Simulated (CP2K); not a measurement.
# C3H8O (1-propanol): a chain of runs, part 2 of 2

CP2K 2026.2.

### Step 3. Molecular dynamics at RM1 (NVE dynamics) (run 2)

The input, molecule.inp:

```
&GLOBAL
  PROJECT molecule
  RUN_TYPE MD
  PRINT_LEVEL LOW
  SEED 277
&END GLOBAL
&FORCE_EVAL
  METHOD QUICKSTEP
  &DFT
    &QS
      METHOD RM1
      EPS_DEFAULT 1.0E-10
      &SE
        &COULOMB
          CUTOFF [angstrom] 50
          RC_RANGE [angstrom] 0
        &END COULOMB
        &EXCHANGE
          CUTOFF [angstrom] 50
          RC_RANGE [angstrom] 0
        &END EXCHANGE
      &END SE
    &END QS
    &POISSON
      PERIODIC NONE
      POISSON_SOLVER ANALYTIC
    &END POISSON
    &SCF
      SCF_GUESS ATOMIC
      EPS_SCF 1.0E-06
      MAX_SCF 150
      &DIAGONALIZATION
        ALGORITHM STANDARD
      &END DIAGONALIZATION
      &MIXING
        METHOD DIRECT_P_MIXING
        ALPHA 0.4
      &END MIXING
    &END SCF
    &PRINT
      &MOMENTS
        PERIODIC F
        REFERENCE COM
        MAX_MOMENT 1
      &END MOMENTS
      &MULLIKEN OFF
      &END MULLIKEN
      &HIRSHFELD OFF
      &END HIRSHFELD
    &END PRINT
  &END DFT
  &SUBSYS
    &CELL
      ABC 15.3 16.1 14.6
      PERIODIC NONE
    &END CELL
    &COORD
      UNIT bohr
      C     12.6994036    17.6483242    13.0796732
      C     14.1976484    15.7151174    14.5777215
      C     16.0227724    14.2744204    12.8463242
      O     17.5295739    12.6028632    14.2171617
      H     11.5711748    16.7763252    11.5676221
      H     11.3692991    18.6906499    14.2911294
      H     13.9198870    19.0675577    12.1769114
      H     12.9004705    14.3842249    15.5526671
      H     15.2611731    16.6454919    16.1284818
      H     14.9865505    13.3106431    11.2849474
      H     17.4064128    15.5620005    11.9293176
      H     16.4396233    11.3861385    15.0156693
    &END COORD
    &TOPOLOGY
      &CENTER_COORDINATES
      &END CENTER_COORDINATES
    &END TOPOLOGY
  &END SUBSYS
&END FORCE_EVAL
&MOTION
  &MD
    ENSEMBLE NVE
    STEPS 80
    TIMESTEP 0.25
    TEMPERATURE 300
  &END MD
  &PRINT
    &TRAJECTORY
      &EACH
        MD 1
      &END EACH
    &END TRAJECTORY
    &FORCES ON
      &EACH
        MD 1
      &END EACH
    &END FORCES
    &RESTART OFF
    &END RESTART
    &RESTART_HISTORY OFF
    &END RESTART_HISTORY
  &END PRINT
&END MOTION
```

The run is started by

```
$ OMP_NUM_THREADS=1 cp2k.psmp -i molecule.inp -o molecule.out
```

Output:

```text
CP2K| version string:                                       CP2K version 2026.2
 CP2K| Input file name                                              molecule.inp

 GLOBAL| Basis set file name                                           BASIS_SET
 GLOBAL| Potential file name                                           POTENTIAL
 GLOBAL| Coordinate file name                                      __STD_INPUT__
 GLOBAL| Method name                                                        CP2K
 GLOBAL| Project name                                                   molecule
 GLOBAL| Run type                                                             MD
 GLOBAL| FFT library                                                       FFTW3
 GLOBAL| Diagonalization library                                       ScaLAPACK
 GLOBAL| Global print level                                                  LOW
 GLOBAL| Total number of message passing processes                             1
 GLOBAL| Number of threads for this process                                    1
 GLOBAL| CPU model name                          Intel(R) Xeon(R) Platinum 8488C

 GENERATE|  Preliminary Number of Bonds generated:                             0
 GENERATE|  Achieved consistency in connectivity generation.

                                   2008 - 2015

 SEMIEMPIRICAL|                             Coulomb Integral cutoff/taper values
 SEMIEMPIRICAL| Cutoff [a.u.]                                             94.486
 SEMIEMPIRICAL| Taper  [a.u.]                                             94.486
 SEMIEMPIRICAL| Range  [a.u.]                                              0.000

 SEMIEMPIRICAL|                            Exchange Integral cutoff/taper values
 SEMIEMPIRICAL| Cutoff [a.u.]                                             94.486
 SEMIEMPIRICAL| Taper  [a.u.]                                             94.486
 SEMIEMPIRICAL| Range  [a.u.]                                              0.000

 TOTAL NUMBERS AND MAXIMUM NUMBERS

  Total number of            - Atomic kinds:                                   3
                             - Atoms:                                         12
                             - Shell sets:                                    16
                             - Shells:                                        16
                             - Primitive Cartesian functions:                 96
                             - Cartesian basis functions:                     24
                             - Spherical basis functions:                     24

  Maximum angular momentum of the orbital basis functions:                     1

 SCF PARAMETERS         Density guess:                                    ATOMIC
                        --------------------------------------------------------
                        max_scf:                                             150
                        max_scf_history:                                       0
                        max_diis:                                              4
                        --------------------------------------------------------
                        eps_scf:                                        1.00E-06
                        eps_scf_history:                                0.00E+00
                        eps_diis:                                       1.00E-01
                        eps_eigval:                                     1.00E-05
                        --------------------------------------------------------
                        level_shift [a.u.]:                             0.000000
                        --------------------------------------------------------
                        Mixing method:                           DIRECT_P_MIXING
                        --------------------------------------------------------
                        No outer SCF

 MD_PAR| Molecular dynamics protocol (MD input parameters)
 MD_PAR| Ensemble type                                                       NVE
 MD_PAR| Number of time steps                                                 80
 MD_PAR| Time step [fs]                                                 0.250000
 MD_PAR| Temperature [K]                                              300.000000
 MD_PAR| Temperature tolerance [K]                                      0.000000
 MD_PAR| Print MD information every                                    1 step(s)
 MD_PAR| File type   Print frequency [steps]                          File names
 MD_PAR| Coordinates          1                               molecule-pos-1.xyz
 MD_PAR| Velocities           1                               molecule-vel-1.xyz
 MD_PAR| Energies             1                                  molecule-1.ener
 MD_PAR| Dump                20                               molecule-1.restart

 ROT| Rotational analysis information
 ROT| Principal axes and moments of inertia [a.u.]
 ROT|                           1                   2                   3
 ROT| Eigenvalues      1.29966491373E+05   8.51658946740E+05   9.12734538445E+05
 ROT|      x              0.687778659837     -0.213744517666      0.693738997203
 ROT|      y             -0.719961051399     -0.078647122764      0.689543845270
 ROT|      z              0.092825640538      0.973718599621      0.207979540364
 ROT| Number of rotovibrational vectors                                        6

[... 28 lines left out ...]
  Step     Update method      Time    Convergence         Total energy    Change
[... 75 lines left out ...]
  *** SCF run converged in     9 steps ***
[... 65 lines left out ...]
  Total energy [eV]:                                         -806.92386120692436
[... 61 lines left out ...]
  Heat of formation [kcal/mol]:                               -62.09517193542217
[... 60 lines left out ...]
 SE_DIPOLE| Dipole type                                             non-periodic
[... 59 lines left out ...]
 SE_DIPOLE| Moment [a.u.]           0.64604169      -0.06509784       0.04683861
[... 59 lines left out ...]
 SE_DIPOLE| Moment [Debye]          1.63903147      -0.16351026       0.11348063
[... 59 lines left out ...]
 SE_DIPOLE| Derivative [a.u.]       0.00003630      -0.00001909      -0.00025227
[... 91 lines left out ...]
  Step     Update method      Time    Convergence         Total energy    Change
[... 69 lines left out ...]
  *** SCF run converged in     8 steps ***
[... 65 lines left out ...]
  Total energy [eV]:                                         -806.74481895498161
[... 61 lines left out ...]
  Heat of formation [kcal/mol]:                               -58.05821722012034
[... 60 lines left out ...]
 SE_DIPOLE| Dipole type                                             non-periodic
[... 59 lines left out ...]
 SE_DIPOLE| Moment [a.u.]           0.63821344      -0.06437704       0.03147936
[... 59 lines left out ...]
 SE_DIPOLE| Moment [Debye]          1.62106528      -0.16529442       0.07787695
[... 59 lines left out ...]
 SE_DIPOLE| Derivative [a.u.]      -0.00001205      -0.00011776      -0.00014059
[... 91 lines left out ...]
  Step     Update method      Time    Convergence         Total energy    Change
[... 69 lines left out ...]
  *** SCF run converged in     8 steps ***
[... 61 lines left out ...]
  Total energy [eV]:                                         -806.72523101231729
[... 57 lines left out ...]
  Heat of formation [kcal/mol]:                               -57.72746319084499
[... 56 lines left out ...]
 SE_DIPOLE| Dipole type                                             non-periodic
[... 72 lines left out ...]
 SE_DIPOLE| Moment [a.u.]           0.64200196      -0.05085187       0.08938413
[... 59 lines left out ...]
 SE_DIPOLE| Moment [Debye]          1.63408890      -0.13211113       0.23592039
[... 59 lines left out ...]
 SE_DIPOLE| Derivative [a.u.]      -0.00010780      -0.00005117       0.00037480
[... 91 lines left out ...]
  Step     Update method      Time    Convergence         Total energy    Change
[... 69 lines left out ...]
  *** SCF run converged in     8 steps ***
[... 65 lines left out ...]
  Total energy [eV]:                                         -806.81644989525910
[... 61 lines left out ...]
  Heat of formation [kcal/mol]:                               -59.87643493531203
[... 60 lines left out ...]
 SE_DIPOLE| Dipole type                                             non-periodic
[... 59 lines left out ...]
 SE_DIPOLE| Moment [a.u.]           0.65149903      -0.06266995       0.12036105
[... 59 lines left out ...]
 SE_DIPOLE| Moment [Debye]          1.65874902      -0.16183902       0.31370238
[... 59 lines left out ...]
 SE_DIPOLE| Derivative [a.u.]       0.00003561      -0.00001470       0.00027107
[... 91 lines left out ...]
  Step     Update method      Time    Convergence         Total energy    Change
[... 69 lines left out ...]
  *** SCF run converged in     8 steps ***
[... 65 lines left out ...]
  Total energy [eV]:                                         -806.71058361582948
[... 61 lines left out ...]
  Heat of formation [kcal/mol]:                               -57.19740236511596
[... 60 lines left out ...]
 SE_DIPOLE| Dipole type                                             non-periodic
[... 59 lines left out ...]
 SE_DIPOLE| Moment [a.u.]           0.66022478      -0.06396191       0.14194901
[... 59 lines left out ...]
 SE_DIPOLE| Moment [Debye]          1.67991531      -0.16017458       0.36500904
[... 59 lines left out ...]
 SE_DIPOLE| Derivative [a.u.]       0.00016817       0.00012886       0.00011431
[... 91 lines left out ...]
  Step     Update method      Time    Convergence         Total energy    Change
[... 9 lines left out ...]

  *** SCF run converged in     8 steps ***

  Core-core repulsion energy [eV]:                           1801.16266890434281
  Core Hamiltonian energy [eV]:                             -1269.96675919051881
  Two-electron integral energy [eV]:                        -2675.72854337175886
  Electronic energy [eV]:                                   -2607.83103087639847

  Total energy [eV]:                                         -806.66836197205566

  Atomic reference energy [eV]:                               804.21685007435985
  Heat of formation [kcal/mol]:                               -56.53321185639907

 SE_DIPOLE| Dipole type                                             non-periodic
 SE_DIPOLE| Moment [a.u.]           0.66249896      -0.05927581       0.14808136
 SE_DIPOLE| Moment [Debye]          1.68390422      -0.15066406       0.37638524
 SE_DIPOLE| Derivative [a.u.]       0.00017316       0.00013892       0.00009488

 ENERGY| Total FORCE_EVAL ( QS ) energy [hartree]            -29.644518126104046

 MD| ***************************************************************************
 MD| Step number                                                              79
 MD| Time [fs]                                                         19.750000
 MD| Conserved quantity [hartree]                            -0.296400845599E+02
 MD| ---------------------------------------------------------------------------
 MD|                                          Instantaneous             Averages
 MD| CPU time per MD step [s]                      0.017440             0.017375
 MD| Energy drift per atom [K]           0.518229973058E+00   0.374268594564E+00
 MD| Potential energy [hartree]         -0.296445181261E+02  -0.296474711615E+02
 MD| Kinetic energy [hartree]            0.443356618441E-02   0.738113653827E-02
 MD| Temperature [K]                              93.333853           155.385053
 MD| ***************************************************************************
 MD| Estimated peak process memory after this step [MiB]                     189

 --------------------------
 MD STEP:           80 / 80
 --------------------------

 Extrapolation method: ASPC

 Number of electrons:                                                         26
 Number of occupied orbitals:                                                 13
 Number of molecular orbitals:                                                13

 Number of orbital functions:                                                 24
 Number of independent orbital functions:                                     24

 SCF WAVEFUNCTION OPTIMIZATION

  Step     Update method      Time    Convergence         Total energy    Change
  ------------------------------------------------------------------------------
     1 P_Mix/Diag. 0.40E+00    0.0     0.00005350       -29.6446850902 -2.96E+01
     2 P_Mix/Diag. 0.40E+00    0.0     0.00003740       -29.6446850948 -4.63E-09
     3 DIIS/Diag.  0.42E-05    0.0     0.00003558       -29.6446850982 -3.35E-09
     4 DIIS/Diag.  0.11E-05    0.0     0.00000170       -29.6446851048 -6.65E-09
     5 DIIS/Diag.  0.63E-06    0.0     0.00000287       -29.6446851048 -1.82E-11
     6 DIIS/Diag.  0.13E-05    0.0     0.00000306       -29.6446851048 -3.13E-12
     7 DIIS/Diag.  0.13E-05    0.0     0.00000163       -29.6446851048  3.06E-12
     8 DIIS/Diag.  0.50E-07    0.0     0.00000010       -29.6446851048 -1.12E-11

  *** SCF run converged in     8 steps ***

  Core-core repulsion energy [eV]:                           1801.07060458528349
  Core Hamiltonian energy [eV]:                             -1269.93637938646680
  Two-electron integral energy [eV]:                        -2675.61426178707870
  Electronic energy [eV]:                                   -2607.74351028000638

  Total energy [eV]:                                         -806.67290569472277

  Atomic reference energy [eV]:                               804.21685007435985
  Heat of formation [kcal/mol]:                               -56.63799259860049

 SE_DIPOLE| Dipole type                                             non-periodic
 SE_DIPOLE| Moment [a.u.]           0.66280269      -0.05782088       0.14947139
 SE_DIPOLE| Moment [Debye]          1.68467623      -0.14696601       0.37991833
 SE_DIPOLE| Derivative [a.u.]       0.00017138       0.00013889       0.00008805

 ENERGY| Total FORCE_EVAL ( QS ) energy [hartree]            -29.644685104846772

 MD| ***************************************************************************
 MD| Step number                                                              80
 MD| Time [fs]                                                         20.000000
 MD| Conserved quantity [hartree]                            -0.296400854926E+02
 MD| ---------------------------------------------------------------------------
 MD|                                          Instantaneous             Averages
 MD| CPU time per MD step [s]                      0.016637             0.017365
 MD| Energy drift per atom [K]           0.493686247642E+00   0.375761315227E+00
 MD| Potential energy [hartree]         -0.296446851048E+02  -0.296474363358E+02
 MD| Kinetic energy [hartree]            0.459961222178E-02   0.734636748432E-02
 MD| Temperature [K]                              96.829395           154.653107
 MD| ***************************************************************************
 MD| Estimated peak process memory after this step [MiB]                     189

 MEMORY| Estimated peak process memory [MiB]                                 189

 -------------------------------------------------------------------------------
 -                                                                             -
 -                                T I M I N G                                  -
 -                                                                             -
 -------------------------------------------------------------------------------
 SUBROUTINE                       CALLS  ASD         SELF TIME        TOTAL TIME
                                MAXIMUM       AVERAGE  MAXIMUM  AVERAGE  MAXIMUM
 CP2K                                 1  1.0    0.003    0.003    1.401    1.401
 qs_mol_dyn_low                       1  2.0    0.006    0.006    1.393    1.393
 qs_forces                           81  4.0    0.005    0.005    1.204    1.204
 velocity_verlet                     80  3.0    0.011    0.011    1.192    1.192
 qs_energies                         81  5.0    0.004    0.004    1.057    1.057
 scf_env_do_scf                      81  6.0    0.002    0.002    0.893    0.893
 scf_env_do_scf_inner_loop          642  7.0    0.027    0.027    0.891    0.891
 qs_scf_new_mos                     642  8.0    0.005    0.005    0.598    0.598
 calculate_dm_sparse                722  9.0    0.001    0.001    0.344    0.344
 cp_dbcsr_plus_fm_fm_t              722 10.0    0.005    0.005    0.342    0.342
 dbcsr_multiply_generic             722 11.0    0.020    0.020    0.272    0.272
 rebuild_ks_matrix                  723  8.6    0.001    0.001    0.271    0.271
 build_se_fock_matrix               723  9.6    0.006    0.006    0.270    0.270
 qs_ks_update_qs_env                642  8.0    0.002    0.002    0.211    0.211
 build_fock_matrix_coulomb          723 10.6    0.082    0.082    0.191    0.191
 -------------------------------------------------------------------------------

 -------------------------------------------------------------------------------
```

It took 2.4 s on 1 thread of Intel Xeon Platinum 8488C (Sapphire Rapids), shared host; peak memory 0.19 GiB.

The path in brief:

```csv
step,potential energy change (eV),largest force (eV/Å),temperature (K)
0,0.0000,0.0212,300
4,0.0452,0.9300,265
8,0.1380,1.6575,194
12,0.2015,2.1161,145
16,0.2109,2.2785,137
20,0.2108,2.6563,137
24,0.2478,3.1624,109
28,0.3079,3.4248,62
32,0.3304,3.3754,45
36,0.2787,3.0062,85
40,0.1859,2.3677,156
44,0.1216,1.5654,206
48,0.1196,1.2251,208
52,0.1467,1.2727,187
56,0.1498,1.2852,184
60,0.1267,1.1551,202
64,0.1227,1.3843,205
68,0.1638,1.8225,174
72,0.2255,1.9760,126
76,0.2656,1.7964,95
80,0.2631,2.1452,97
```

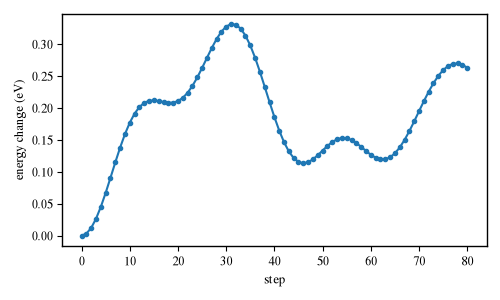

Energy along the run.

### Step 4. Outcome

This closing draws on all 2 parts.

| quantity | value |
| --- | --- |
| run 1, RM1: total energy at the end | -29.65435 Eh |
| run 1, RM1: dipole moment | 1.68 D |
| run 1, RM1: heat of formation | -62.7 kcal/mol |
| run 2, RM1: potential energy of the last frame | -29.64469 Eh |

What this shows: The optimisation (run 1, RM1) took 10 steps. At RM1: The measured heat of formation at 298 K is -61.0 kcal/mol (CRC Handbook of Chemistry and Physics); the method is off by -1.7 kcal/mol. The run spans only 20 fs, so it is not equilibrated: the temperature averages 171 K over its second half, against 300 K at the start, as kinetic energy flows into the vibrations of a start near a minimum.
